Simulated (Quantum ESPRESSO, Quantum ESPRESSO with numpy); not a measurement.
# ZnGaAsSe: pressure against V/V0, fitted and tested on a withheld row

System: ZnGaAsSe, 1 Zn, 1 Ga, 1 As and 1 Se in the cell, space group R3m. Cell as run: a = 6.932, b = 6.932, c = 6.932 Å, angles 33.4, 33.4, 33.4°, 4 atoms. From the study “ZnGaAsSe: band edges against volume”.

Method: DFT PBEsol, scalar-relativistic, plane waves, GBRV ultrasoft pseudopotentials (Quantum ESPRESSO 7.5). Settings shared by all rows: cutoff 45 Ry, 9×9×9 k-mesh. A parabola through the 5 volumes nearest rest with the conduction minimum at Γ gives dE_g/dlnV = -5.83 eV at V/V0 = 1, and the pressures give a bulk modulus of 68 GPa there, so the gap moves by 86 meV/GPa. Semilocal functionals usually give gaps that are too small, and light masses that are too light along with them. Spin–orbit coupling is left out, which can shift and split bands of the heavier elements.

Results; the value marked ? is withheld:

```csv
V/V0,pressure (GPa)
0.88,11.58
0.91,7.91
0.94,4.81
0.96,?
0.98,1.42
1,-0.01
1.02,-1.29
1.04,-2.44
1.06,-3.46
```

**Question.** Fit the rows given and predict the pressure at V/V0 = 0.96.

**Law.** The bulk modulus is B = −dP/d ln V, and it changes with volume, so the pressure is fitted as a parabola in u = ln(V/0.98). In symbols, P = c0 + c1 u + c2 u², with pressure in GPa.

**Fit.** Least squares on 8 rows gives c0 = 1.409, c1 = -75.2988 and c2 = 175.106.

```csv
V/V0,u,computed,fit,computed − fit
0.88,-0.10763,11.58,11.542,0.038
0.91,-0.074108,7.91,7.951,-0.041
0.94,-0.041673,4.81,4.851,-0.041
0.98,0,1.42,1.409,0.011
1,0.020203,-0.01,-0.041,0.031
1.02,0.040005,-1.29,-1.323,0.033
1.04,0.059423,-2.44,-2.447,0.007
1.06,0.078472,-3.46,-3.422,-0.038
```

At V = 0.98, where u = 0, the slope gives B = −dP/d ln V = 75.3 GPa. The fit crosses zero pressure at u = 0.0196, V = 0.9994.

**Prediction.** At V/V0 = 0.96, u = -0.020619, so the law predicts 3.036 GPa. The computed value is 3.02 GPa, 0.016 below the prediction (0.5 % of it). The row lies between fitted rows, so this is an interpolation. The miss is smaller than the rms residual of the fit, 0.033.

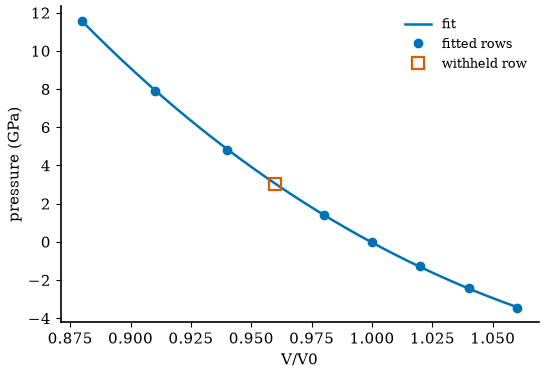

The rows, the fitted law and the withheld row.

Wall times in the study that this comes from, which may hold more runs than are used here (Quantum ESPRESSO's pw.x, PBEsol, ZnGaAsSe, 4 atoms, cutoff 45 Ry), all on 8 MPI ranks of AMD EPYC 9R14 (Zen 4), shared host:

| run | k-mesh | dense mesh | runs | wall time |
| --- | --- | --- | --- | --- |
| SCF | 6×6×6 | – | 1 | 19 s |
| cell relaxation | 9×9×9 | – | 10 | 99 s to 4.8 min each |
| SCF | 9×9×9 | – | 1 | 46 s |
| states at fixed density | 12×12×12 | 12×12×12 | 9 | 39 to 49 s each |
| bands at fixed density | – | – | 18 | 14 to 44 s each |

Each time is that of one step. Some steps read the files of earlier runs, which need not all be listed here.

[Launcher and loader lines and one remark on files are left out of these logs.]

[Logs are printed without paths, hosts, clocks, repeated set-up lines and the standing remarks that a program may print on its own settings, such as how far it seeks lower states.]

[Hosts, paths, dates, database ids (printed as entryN), source tags and the programs' standing remarks are cut or masked in the printed files.]
